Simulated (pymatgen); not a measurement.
# Al₂Cu seen with X-rays and with neutrons

Al₂Cu (space group P4/mmm, No. 123); a = 4.105 Å and c = 2.891 Å (computed by DFT). Both patterns were computed from this one structure by kinematic theory, for Cu Kα radiation (1.5418 Å) and neutrons of 2.0775 Å (nuclear scattering alone). The axis Q = 4π sin θ/λ doesn’t depend on the wavelength, so lines of the same planes stand at the same place.

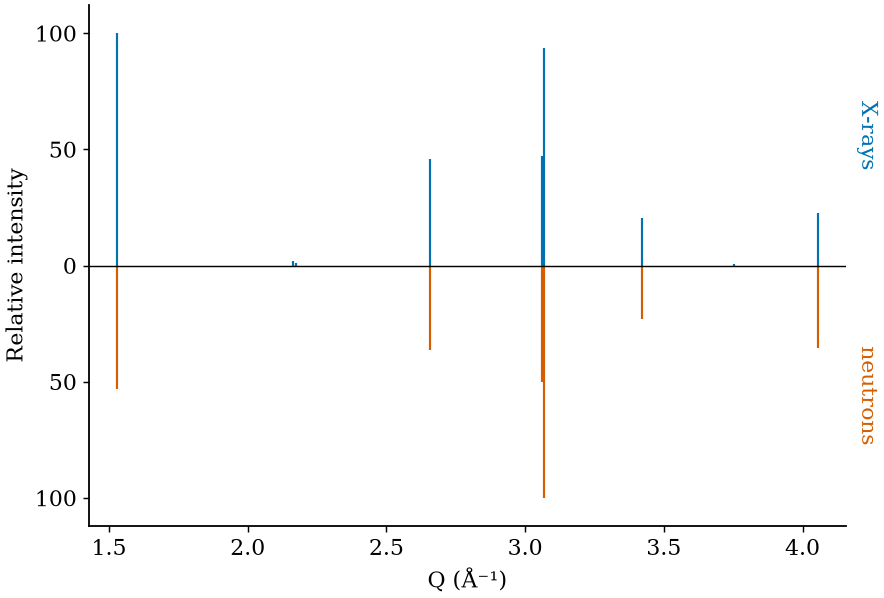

In the range that both cover, (100) (d = 4.105 Å) is the strongest line with X-rays and (111) (d = 2.049 Å) with neutrons. (100) goes from 100 % with X-rays to 53 % with neutrons. X-rays scatter from electrons, so Cu with 29 of them outweighs Al with 13, and the atoms' scattering falls off towards high Q. Neutrons scatter from nuclei, without such a fall-off, and with scattering lengths that have nothing to do with the number of electrons: 7.7 fm for Cu and 3.4 fm for Al. The X-ray pattern was computed with the atoms at rest, the neutron pattern with B factors of 0.6 to 0.7 Å². Both patterns are scaled to their strongest line in the range shown; lines under about 1 % are missing. The structure is taken as given: this run doesn't tell whether it is the form that the compound takes at room conditions.

Wall times of the underlying runs (pymatgen, Al2Cu), all on 1 thread of Arm Neoverse V2, shared host:

| run | wall time |
| --- | --- |
| X-ray powder pattern | 1.6 s |
| neutron powder pattern | 1.5 s |
